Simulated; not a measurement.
# GaN (P6_3mc): zone-centre modes under pressure, part 3 of 3

Aim: how do the optical modes of GaN (P6_3mc) move with volume?

DFT PBE, scalar-relativistic, plane waves, PAW; PAW set soft_1.

So far, mean high-frequency dielectric constant: step 4 (zone-centre response at rest) 6.01.

The database entry behind the starting cell differs from later determinations by our own check (about 0.3 % short, ideal inner coordinate), so it need not match the best structure at ambient conditions.

**6. Zone-centre modes of the member: 1.06 times the volume at rest**

The zone-centre modes follow for 1.06 times the volume at rest, with the response to a field.

input.yaml

```yaml
crystal:
  lattice:
    - [3.2816452436, 0.0, 0.0]
    - [-1.6408226218, 2.8419881471, 0.0]
    - [0.0, 0.0, 5.3467654162]
  atoms:
    - { symbol: "N", position: [0.3333333333, 0.6666666667, 0.3759539056] }
    - { symbol: "N", position: [0.6666666667, 0.3333333333, 0.8759539056] }
    - { symbol: Ga, position: [0.3333333333, 0.6666666667, -0.0009539056] }
    - { symbol: Ga, position: [0.6666666667, 0.3333333333, 0.4990460944] }
kpoints:
  mp_grid: { grid: [18, 18, 8] }
hamiltonian:
  xc: pbe
  pseudopotentials: { kind: paw, paw: { folder: soft_1 } }
scf:
  occupations: { method: fixed }
output:
  eigenvalues: true
phonons:
  method: dfpt
  dielectric: true
  rigid_motions: translations
```

Run with:

```
$ dft run input.yaml --threads 4 --pin off --max-ram 16384MiB --backend cpu --events-out ev --progress --plain --runs-dir out
```

Numbers of over 12 decimals in the logs are rounded to 6 here.

The log of the run:

```text
[...]
Crystal: 4 atoms, lattice volume = 49.866 Å³
Basis set: ecut = 420 eV, 989 PW (Γ), exchange–correlation on 48×48×72 points (8 copies of the dense FFT grid, shifted against one another)
Bands: 22, of which v1, the nominal top of the filled ones, is band 18 counted from 1 (17 counted from 0)
Symmetry: 12 space group operations
k-points: 695 of 2592 (irreducible under 2 space group operations, time reversal used)
[...]
SCF iter   1: F=—  HF=-8336.922077 eV  |F-HF|=—  |Δ(HF+E_count)|=         —  Δρ=1.01e-1  dr2=4.40e0  ethr=3.10e-3  ⟨swp⟩=4.0  Hψ=53413  notcnv=0  defer=195
[...]
SCF iter  11: F=-8335.765833 eV  HF=-8335.765833 eV  |F-HF|=1.82e-12  |Δ(HF+E_count)|=  1.22e-10  Δρ=1.21e-7  dr2=5.19e-12  ethr=1.00e-12  ⟨swp⟩=6.4  Hψ=82531  notcnv=0
SCF 1 converged in 11 iterations: F = -8335.765833 eV  dr2 = 5.19e-12
[...]
Bands: 19, of which v1, the nominal top of the filled ones, is band 18 counted from 1 (17 counted from 0)
k-points: 550 of 4000 (irreducible under 4 space group operations, time reversal used)
[...]
Eigensolver: Dense (550 Hₖ)
SCF iter   1: F=—  HF=-8335.763300 eV  |F-HF|=—  |Δ(HF+E_count)|=         —  Δρ=3.54e-4  dr2=2.07e-5  ethr=1.00e-1
[...]
SCF iter   5: F=-8335.763301 eV  HF=-8335.763301 eV  |F-HF|=4.03e-9  |Δ(HF+E_count)|=   1.78e-7  Δρ=4.53e-6  dr2=6.50e-9  ethr=8.86e-11
SCF 1 converged in 5 iterations: F = -8335.763301 eV  dr2 = 6.50e-9
[...]
SCF converged after 11 iterations
Free energy (F): -8335.765833 eV
[...]
Internal energy: -8335.765833 eV  (E = F + TS)
E sigma→0 (E₀):  -8335.765833 eV
Fermi energy:    8.414281 eV
[...]
--- Band table (eV; the first three rows and the last of 695) ---
  k-point 0: bands = [... 14 lower, 7.4886, 8.3866, 8.4143, 8.4143, 9.7401, 12.1100, 17.1010, 17.8240]
  k-point 1: bands = [... 14 lower, 7.5220, 7.8285, 8.3774, 8.3774, 10.2378, 12.1416, 16.9933, 17.8441]
  k-point 2: bands = [... 14 lower, 7.6180, 7.6180, 8.2725, 8.2725, 11.0126, 12.2141, 16.7272, 17.4391]
  k-point 694: bands = [... 14 lower, 4.7565, 5.0741, 6.4618, 6.8526, 14.0460, 14.3617, 15.4501, 15.9219]
[...]
ASR residual: 7.778e-5 → 0.000e0 eV/Å²; symmetrization residual: 6.130e-6 eV/Å²
  ASR residual per site (eV/Å²): 6.31e-5 6.31e-5 7.78e-5 7.78e-5
[...]
ε∞ (high-frequency dielectric tensor):
        6.380813    -0.000000     0.000000
       -0.000000     6.380813     0.000000
        0.000000     0.000000     6.581965
  ε⁰ (static dielectric tensor: ions relaxed, cell fixed):
       11.580133    -0.000000     0.000000
       -0.000000    11.580133     0.000000
        0.000000     0.000000    13.011033
  ε⁰ − ε∞ (ionic part):
        5.199320    -0.000000     0.000000
       -0.000000     5.199320     0.000000
        0.000000     0.000000     6.429068
[...]
Born effective charges Z* (e; rows j = field, columns β = displacement):
    site 0:
        -2.66292    0.00000   -0.00000
         0.00000   -2.66292    0.00000
        -0.00000   -0.00000   -2.81280
    site 1:
        -2.66292    0.00000   -0.00000
         0.00000   -2.66292   -0.00000
         0.00000    0.00000   -2.81280
    site 2:
         2.66292   -0.00000    0.00000
        -0.00000    2.66292    0.00000
         0.00000    0.00000    2.81280
    site 3:
         2.66292   -0.00000    0.00000
        -0.00000    2.66292    0.00000
         0.00000    0.00000    2.81280
  Z* charge neutrality: 2.818e-3 e pre-enforcement
  solved inside a basis spanned on kpoints, on 20×20×10 k-points, its susceptibility summed on 22×22×12: ε∞ is read to err by 2.6e-2, Z* by 1.8e-2 e (field_mesh: kpoints solves on kpoints); Z* is corrected for what the basis lacks
  optical modes at Γ without the LO–TO term, one row a degenerate level:
      ω (cm⁻¹)  modes    IR ((D/Å)²/amu)
        137.10      2             0.0000
        299.12      1             0.0000
        456.32      1            31.2991
        480.38      2            56.1045
        484.00      2             0.0000
        607.95      1             0.0000
  optical modes at Γ + LO–TO along q̂ = [1.0000, 0.0000, 0.0000]:
      ω (cm⁻¹)  modes    IR ((D/Å)²/amu)
        137.10      2             0.0000
        299.12      1             0.0000
        456.32      1            31.2991
        480.38      1            28.0523
        484.00      2             0.0000
        607.95      1             0.0000
        647.15      1            28.0523
  optical modes at Γ + LO–TO along q̂ = [0.0000, 1.0000, 0.0000]:
      ω (cm⁻¹)  modes    IR ((D/Å)²/amu)
        137.10      2             0.0000
        299.12      1             0.0000
        456.32      1            31.2991
        480.38      1            28.0523
        484.00      2             0.0000
        607.95      1             0.0000
        647.15      1            28.0523
  optical modes at Γ + LO–TO along q̂ = [0.0000, 0.0000, 1.0000]:
      ω (cm⁻¹)  modes    IR ((D/Å)²/amu)
        137.10      2             0.0000
        299.12      1             0.0000
        480.38      2            56.1045
        484.00      2             0.0000
        607.95      1             0.0000
        641.57      1            31.2991
```

Elapsed: 3.6 min, on 4 threads of Arm Neoverse V2, shared host; peak memory 3.3 GiB.

This step gave:

```yaml
sum_rule_residual_before_enforcement: 7.78e-5 eV/Å²
miss_of_the_charge_sum_rule: 0.002818 e
estimated_error_of_the_dielectric_tensor: 0.02638
estimated_error_of_the_born_charges: 0.01778 e
highest_optical_mode_at_the_zone_centre_no_lo_to_term: 608.0 cm⁻¹
lowest_optical_zone_centre_mode: 137.1 cm⁻¹
mean_high_frequency_dielectric_constant: 6.448
largest_born_charge_third_of_the_trace: -2.713 e
mean_static_dielectric_constant: 12.06
top_of_the_zone_centre_spectrum_with_the_field: 647.1 cm⁻¹
```

Without the LO-TO term. Patterns of degenerate modes are one choice out of their space. The modes at Γ (shares of kinetic energy by element, %):

| mode | frequency (cm⁻¹) | symmetry | N % | Ga % |
| --- | --- | --- | --- | --- |
| 1 | 0.0 | acoustic | 17 | 83 |
| 2 | 0.0 | acoustic | 17 | 83 |
| 3 | 0.0 | acoustic | 17 | 83 |
| 4 | 137.1 | E2 | 10 | 90 |
| 5 | 137.1 | E2 | 10 | 90 |
| 6 | 299.1 | B1 | 0 | 100 |
| 7 | 456.3 | A1 | 83 | 17 |
| 8 | 480.4 | E1 | 83 | 17 |
| 9 | 480.4 | E1 | 83 | 17 |
| 10 | 484.0 | E2 | 90 | 10 |
| 11 | 484.0 | E2 | 90 | 10 |
| 12 | 608.0 | B1 | 100 | 0 |

Transverse modes. Lines of the infrared spectrum (strongest = 100):

| position (cm⁻¹) | label | relative intensity |
| --- | --- | --- |
| 137 | E2 | 0.0 |
| 299 | B1 | 0.0 |
| 456 | A1 | 56 |
| 480 | E1 | 100 |
| 484 | E2 | 0.0 |
| 608 | B1 | 0.0 |

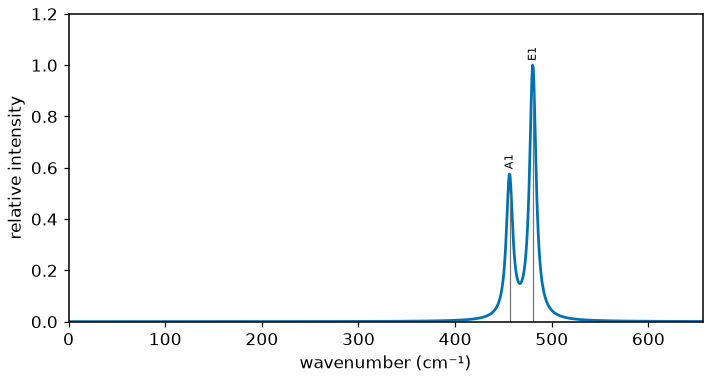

The infrared spectrum, broadened with Lorentzians of width 8 cm⁻¹; bars mark the lines.

Without the LO-TO term the lowest optical mode is real, 137 cm⁻¹, and the highest lies at 608.0 cm⁻¹.

The log warns of the k mesh: “the force constants stand on the 18×18×8 k-mesh, whose period is 11.19 times the interband length at k = (0.0000, 0.0000, 0.0000), direct gap 1.326 eV, under 14: take them and everything formed from them as unconverged”. So the frequencies of this run count as unconverged too.

**7. Relaxation of a member: 0.9 times the volume at rest**

The cell is set to 0.9 times the volume at rest, and shape and atoms relax at that volume.

input.yaml, the sections that differ from step 6:

```yaml
crystal:
  lattice:
    - [3.1073186379, 0.0, 0.0]
    - [-1.5536593189, 2.691016878, 0.0]
    - [0.0, 0.0, 5.063367571]
  atoms:
    - { symbol: "N", position: [0.3333333333, 0.6666666667, 0.3757185165] }
    - { symbol: "N", position: [0.6666666667, 0.3333333333, 0.8757185165] }
    - { symbol: Ga, position: [0.3333333333, 0.6666666667, -0.0007185165] }
    - { symbol: Ga, position: [0.6666666667, 0.3333333333, 0.4992814835] }
output:
  forces: true
  stress: true
  eigenvalues: true
relax:
  adjacent_minimum: "off"
  f_tol: 0.001
  max_steps: 60
  cell: { stress_tol: 0.01, fix: [volume] }
# kpoints, hamiltonian, scf: as in step 6
# phonons: removed
```

The log of the run:

```text
[...]
Crystal: 4 atoms, lattice volume = 42.339 Å³
Basis set: ecut = 420 eV, 833 PW (Γ), exchange–correlation on 48×48×72 points (8 copies of the dense FFT grid, shifted against one another)
Bands: 22, of which v1, the nominal top of the filled ones, is band 18 counted from 1 (17 counted from 0)
Symmetry: 12 space group operations
[...]
k-points: 185 of 2592 (time reversal used)
[...]
--- Relaxed structure (4 steps of the walk, 3 accepted, 1 SCFs on fresh bases) ---
[...]
cell:  # Å, volume = 42.3391 Å³
    - [3.107192, -2.886641804570098e-11, 0.0]
    - [-1.553596, 2.690907, 0.0]
    - [0.0, 0.0, 5.063781]
  atoms:
    - { symbol: N, position: [0.333333, 0.666667, 0.375677] }
    - { symbol: N, position: [0.666667, 0.333333, 0.875677] }
    - { symbol: Ga, position: [0.333333, 0.666667, -0.000677433] }
    - { symbol: Ga, position: [0.666667, 0.333333, 0.499323] }
[key lines of the parts left out:]
SCF converged after 5 iterations
Free energy (F): -8335.542495 eV
Fermi energy:    10.890001 eV
P = ⅓ Tr σ = 22.8325 GPa (228.325 kbar)
```

Wall time 19 s (4 threads); peak memory 0.51 GiB.

Little changed from the start: no atom moved by 0.005 Å and no cell edge by 0.1 %.

Numbers from this step:

```yaml
pressure: 22.83 GPa
gap_on_the_k_mesh: 2.409 eV
volume_per_atom: 10.58 Å³
```

The largest force component left is 0.65 meV/Å, at a pressure of 22.83 GPa.

**8. Zone-centre modes of the member: 0.9 times the volume at rest**

The zone-centre modes follow for 0.9 times the volume at rest, with the response to a field.

input.yaml, the sections that differ from step 7:

```yaml
crystal:
  lattice:
    - [3.1071916365, 0.0, 0.0]
    - [-1.5535958182, 2.6909068916, 0.0]
    - [0.0, 0.0, 5.0637814932]
  atoms:
    - { symbol: "N", position: [0.3333333333, 0.6666666667, 0.3756774328] }
    - { symbol: "N", position: [0.6666666667, 0.3333333333, 0.8756774328] }
    - { symbol: Ga, position: [0.3333333333, 0.6666666667, -0.0006774328] }
    - { symbol: Ga, position: [0.6666666667, 0.3333333333, 0.4993225672] }
output:
  eigenvalues: true
phonons:
  method: dfpt
  dielectric: true
  rigid_motions: translations
# kpoints, hamiltonian, scf: as in step 7
# relax: removed
```

The log of the run:

```text
[...]
Crystal: 4 atoms, lattice volume = 42.339 Å³
Basis set: ecut = 420 eV, 833 PW (Γ), exchange–correlation on 48×48×72 points (8 copies of the dense FFT grid, shifted against one another)
Bands: 22, of which v1, the nominal top of the filled ones, is band 18 counted from 1 (17 counted from 0)
Symmetry: 12 space group operations
k-points: 695 of 2592 (irreducible under 2 space group operations, time reversal used)
[...]
optical modes at Γ + LO–TO along q̂ = [1.0000, 0.0000, 0.0000]:
      ω (cm⁻¹)  modes    IR ((D/Å)²/amu)
[...]
optical modes at Γ + LO–TO along q̂ = [0.0000, 1.0000, 0.0000]:
      ω (cm⁻¹)  modes    IR ((D/Å)²/amu)
[...]
optical modes at Γ + LO–TO along q̂ = [0.0000, 0.0000, 1.0000]:
      ω (cm⁻¹)  modes    IR ((D/Å)²/amu)
[...]
609.74      2            52.9773
        624.80      2             0.0000
        751.16      1             0.0000
        781.37      1            29.3007
[key lines of the parts left out:]
SCF converged after 10 iterations
Free energy (F): -8335.542495 eV
Fermi energy:    10.890003 eV
```

Wall time 3 min (4 threads); peak memory 3.2 GiB.

This step gave:

* sum-rule residual before enforcement: 1.43e-4 eV/Å²
* miss of the charge sum rule: 0.003148 e
* estimated error of the dielectric tensor: 0.01591
* estimated error of the Born charges: 0.01456 e
* highest optical mode at the zone centre (no LO-TO term): 751.2 cm⁻¹
* lowest optical zone-centre mode: 128.9 cm⁻¹
* mean high-frequency dielectric constant: 5.482
* largest Born charge (third of the trace): -2.632 e
* mean static dielectric constant: 9.294
* top of the zone-centre spectrum with the field: 786.0 cm⁻¹

Without the LO-TO term. Patterns of degenerate modes are one choice out of their space. Modes at Γ, with each element's share of the kinetic energy:

| mode | frequency (cm⁻¹) | symmetry | N % | Ga % |
| --- | --- | --- | --- | --- |
| 1 | 0.0 | acoustic | 17 | 83 |
| 2 | 0.0 | acoustic | 17 | 83 |
| 3 | 0.0 | acoustic | 17 | 83 |
| 4 | 128.9 | E2 | 13 | 87 |
| 5 | 128.9 | E2 | 13 | 87 |
| 6 | 353.7 | B1 | 1 | 99 |
| 7 | 588.9 | A1 | 83 | 17 |
| 8 | 609.7 | E1 | 83 | 17 |
| 9 | 609.7 | E1 | 83 | 17 |
| 10 | 624.8 | E2 | 87 | 13 |
| 11 | 624.8 | E2 | 87 | 13 |
| 12 | 751.2 | B1 | 99 | 1 |

Transverse modes. Infrared lines, with heights relative to the strongest:

| position (cm⁻¹) | label | relative intensity |
| --- | --- | --- |
| 129 | E2 | 0.0 |
| 354 | B1 | 0.0 |
| 589 | A1 | 55 |
| 610 | E1 | 100 |
| 625 | E2 | 0.0 |
| 751 | B1 | 0.0 |

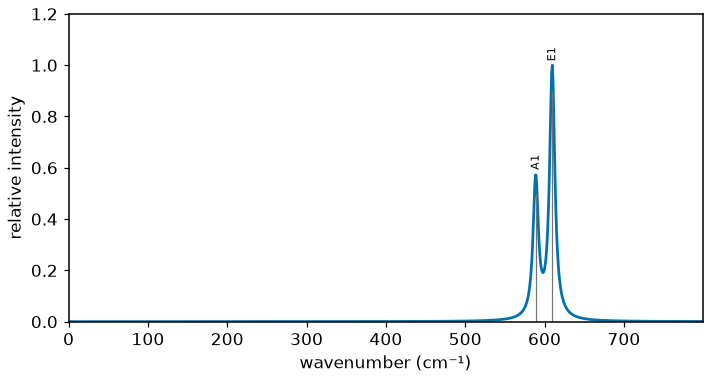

The infrared spectrum, broadened with Lorentzians of width 8 cm⁻¹; bars mark the lines.

Without the LO-TO term the lowest optical mode is real, 129 cm⁻¹, and the highest lies at 751.2 cm⁻¹.

For the mean high-frequency dielectric constant, step 4 gave 6.01; this run, with volume ratio 0.9, gives 5.48 (-9 %).

**9. All members side by side**

The members are set side by side, also those not shown above.

Each row is one cell with its response, relaxed at fixed volume as far as symmetry leaves anything free; energies are extrapolated to zero smearing, and E0 is that at rest; the axis is the Cartesian z axis of the cell; shape and atoms are relaxed in each cell where symmetry leaves them free. State of the crystal along the series:

| volume ratio | V (Å³/atom) | pressure (GPa) | E - E0 (meV/atom) | first cell vector (Å) | third cell vector (Å) | gap on mesh (eV) | ε∞ along the axis | ε∞ across the axis, mean | ε0 along the axis | ε0 across the axis, mean | largest Born charge in size, a third of the trace (e) | top mode with the field, highest of q along x, y and z (cm⁻¹) |
| --- | --- | --- | --- | --- | --- | --- | --- | --- | --- | --- | --- | --- |
| 0.9 | 10.59 | 22.83 | 76.26 | 3.107 | 5.064 | 2.409 | 5.598 | 5.425 | 9.853 | 9.014 | 2.632 | 786 |
| 0.92 | 10.82 | 17.22 | 46.93 | 3.13 | 5.101 | 2.264 | 5.69 | 5.514 | 10.18 | 9.282 | 2.643 | 766.7 |
| 0.94 | 11.05 | 12.19 | 25.41 | 3.153 | 5.137 | 2.121 | 5.789 | 5.611 | 10.52 | 9.563 | 2.654 | 748 |
| 0.96 | 11.29 | 7.682 | 10.88 | 3.175 | 5.173 | 1.981 | 5.896 | 5.715 | 10.88 | 9.858 | 2.664 | 730 |
| 0.98 | 11.53 | 3.634 | 2.622 | 3.197 | 5.208 | 1.844 | 6.012 | 5.828 | 11.26 | 10.17 | 2.674 | 712.5 |
| 0.99 | 11.64 | 1.768 | 0.6475 | 3.208 | 5.226 | 1.777 | 6.074 | 5.887 | 11.46 | 10.33 | 2.679 | 704 |
| 1 | 11.76 | 0.001903 | 0 | 3.219 | 5.244 | 1.71 | 6.141 | 5.949 | 11.67 | 10.49 | 2.684 | 695.5 |
| 1.02 | 12 | -3.256 | 2.433 | 3.24 | 5.278 | 1.579 | 6.273 | 6.081 | 12.09 | 10.84 | 2.694 | 679 |
| 1.04 | 12.23 | -6.177 | 9.399 | 3.261 | 5.313 | 1.451 | 6.42 | 6.224 | 12.53 | 11.2 | 2.703 | 662.9 |
| 1.06 | 12.47 | -8.796 | 20.42 | 3.282 | 5.347 | 1.326 | 6.582 | 6.381 | 13.01 | 11.58 | 2.713 | 647.1 |

Without the LO-TO term; each mode is tracked from rest by its pattern, and modes that stay within 0.3 cm⁻¹ of each other stand once; shape and atoms are relaxed in each cell where symmetry leaves them free. Optical modes along the series:

| V (Å³/atom) | mode 4 E2 (cm⁻¹) | mode 6 B1 (cm⁻¹) | mode 7 A1 (cm⁻¹) | mode 8 E1 (cm⁻¹) | mode 10 E2 (cm⁻¹) | mode 12 B1 (cm⁻¹) |
| --- | --- | --- | --- | --- | --- | --- |
| 10.59 | 128.9 | 353.7 | 588.9 | 609.7 | 624.8 | 751.2 |
| 10.82 | 131.2 | 346.6 | 569.7 | 591 | 604.4 | 730.3 |
| 11.05 | 132.9 | 339.6 | 551.3 | 573 | 584.9 | 710.4 |
| 11.29 | 134.4 | 332.6 | 533.7 | 555.8 | 566.2 | 691.3 |
| 11.53 | 135.4 | 325.8 | 516.8 | 539.4 | 548.3 | 673.1 |
| 11.64 | 135.8 | 322.4 | 508.7 | 531.5 | 539.7 | 664.4 |
| 11.76 | 136.2 | 319 | 500.7 | 523.7 | 531.2 | 655.8 |
| 12 | 136.7 | 312.3 | 485.3 | 508.7 | 514.8 | 639.1 |
| 12.23 | 137 | 305.7 | 470.5 | 494.2 | 499.1 | 623.2 |
| 12.47 | 137.1 | 299.1 | 456.3 | 480.4 | 484 | 608 |

From cubic fits (parabolas where under five rows exist) of ln ω and P against ln V through the rows within about 4 % of rest: γ = −d ln ω / d ln V and dω/dP = γ ω / B. Slopes at rest:

| mode | fitted frequency at rest (cm⁻¹) | Grüneisen parameter γ | dω/dP (cm⁻¹/GPa) |
| --- | --- | --- | --- |
| mode 4 E2 | 136.2 | -0.24 | -0.19 |
| mode 6 B1 | 319 | 1.05 | 1.95 |
| mode 7 A1 | 500.7 | 1.57 | 4.58 |
| mode 8 E1 | 523.7 | 1.47 | 4.47 |
| mode 10 E2 | 531.2 | 1.58 | 4.87 |
| mode 12 B1 | 655.8 | 1.3 | 4.94 |

**10. What came out**

| Property | Result |
| --- | --- |
| members | 10 |
| highest optical mode at the zone centre (no LO-TO term), at rest | 655.8 cm⁻¹ |
| bulk modulus at rest | 172 GPa |
| mode 7 A1, γ | 1.57 |
| mode 8 E1, γ | 1.47 |
| mode 10 E2, γ | 1.58 |
| mode 12 B1, γ | 1.30 |

**Reading.** The series spans -8.8 to 22.8 GPa, and the slope at rest gives a bulk modulus of 172 GPa. Among the modes in the table of slopes γ runs from -0.24 (mode 4 E2) to 1.58 (mode 10 E2). A negative γ means that the mode softens under pressure. ε∞ along z is 6.14 at rest, with d ln ε∞ / d ln V = 1.07. One k mesh and one cutoff serve the ground states and modes of all volumes; the field response picks its own mesh. With the field response the log warns that the k mesh is coarse for the force constants too, so the frequencies are to be taken as unconverged. These are harmonic frequencies at zero temperature: anharmonic shifts, linewidths and thermal expansion are left out. Only the zone centre was solved, so an instability at another wavevector cannot show here.

[Logs are printed without paths, hosts, clocks, repeated set-up lines and the standing remarks that a program may print on its own settings, such as how far it seeks lower states.]

[Hosts, paths, dates, database ids (printed as entryN), source tags and the programs' standing remarks are cut or masked in the printed files.]
